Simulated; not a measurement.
Input file:

```
crystal:
  lattice:
    - [5.4715765775, 0.0, 0.0]
    - [-2.7357882888, 4.7385243148, 0.0]
    - [0.0, 0.0, 4.6530287215]
  atoms:
    - { symbol: Cu, position: [0.1552867446, 0.8447132554, 0.75] }
    - { symbol: Cu, position: [0.3105734891, 0.1552867446, 0.25] }
    - { symbol: Cu, position: [0.8447132554, 0.6894265109, 0.25] }
    - { symbol: Cu, position: [0.1552867446, 0.3105734891, 0.75] }
    - { symbol: Cu, position: [0.6894265109, 0.8447132554, 0.75] }
    - { symbol: Cu, position: [0.8447132554, 0.1552867446, 0.25] }
    - { symbol: Sn, position: [0.3333333333, 0.6666666667, 0.25] }
    - { symbol: Sn, position: [0.6666666667, 0.3333333333, 0.75] }
basis:
  ecutwfc: 520.0
kpoints:
  mp_grid: { grid: [9, 9, 10] }
hamiltonian:
  xc: pbe
  pseudopotentials: { kind: paw, paw: { folder: soft_1 } }
scf:
  occupations: { method: gaussian, width: 0.15 }
output:
  forces: true
  stress: true
  eigenvalues: true
  write_density: true
  write_potential: true
  elf: true
  volumetric_format: npy
```

Launched as:

```sh
dft run input.yaml --threads 4 --pin off --max-ram 8192MiB --backend cpu --events-out ev --progress --plain --runs-dir out
```

Below, planes, directions and counts refer to the conventional cell (a = 5.47 Å, b = 5.47 Å, c = 4.65 Å, α = 90.00°, β = 90.00°, γ = 120.00°).

Space group P6₃/mmc; a point of a scan over the structure, not its minimum; a structure from a database of computed crystals, not necessarily the ambient phase; computed pressure about −3 GPa in this cell; computed without spin polarisation; PAW files of the earlier set (soft_1).

Method: DFT PBE, scalar-relativistic, plane waves, PAW.

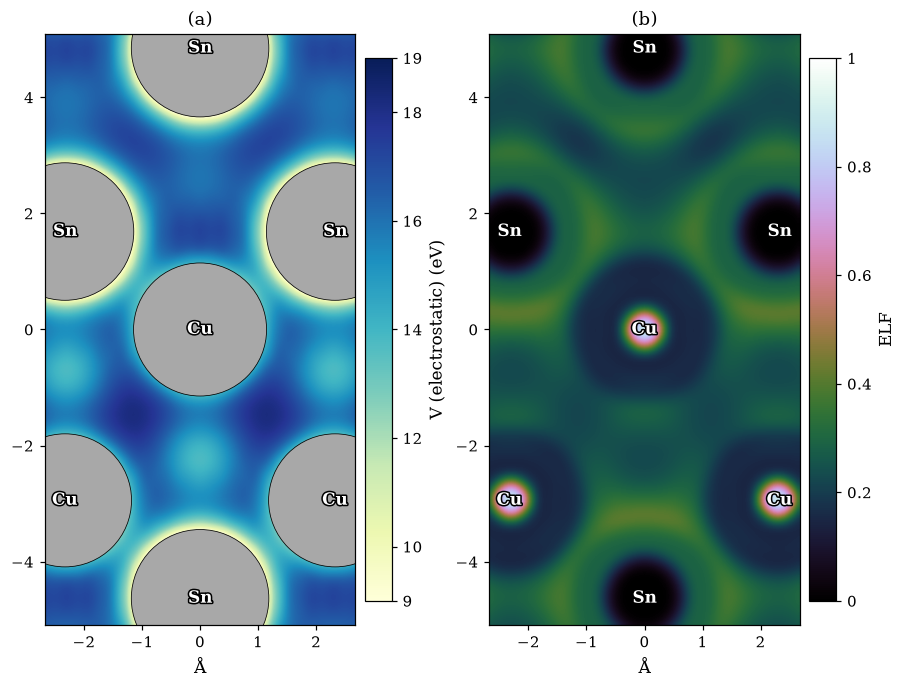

Cu3Sn. (a) electrostatic potential (local pseudopotential plus Hartree) felt by an electron; (b) electron localisation function on the (110) plane of the conventional cell. Grey discs cover the atomic cores in the potential map.

In a PAW calculation such maps are meaningful between the atoms, not at the nuclei.

### Describe what can be read from this map.

Atoms in the plane: Cu and Sn. Cu–Sn (2.87 Å): the ELF is about 0.30 at the midpoint. The features right at Cu lie inside the PAW spheres, where the map follows smoothed inner orbitals and isn't to be read closely. Outside the cores the potential energy rises away from the atoms and is highest about 1.9 Å from the nearest atoms; its zero is arbitrary.

### Does the calculation make it a metal, or give it a gap?

It is gapless in this calculation (a metal or semimetal).

Cost: the PBE single point behind this (8 atoms in its input) took 6.2 s of wall time on 4 threads of AMD EPYC 9R45 (Zen 5), with a peak memory of 1.1 GiB. The host was shared, so the time is rough. The program was a development build.
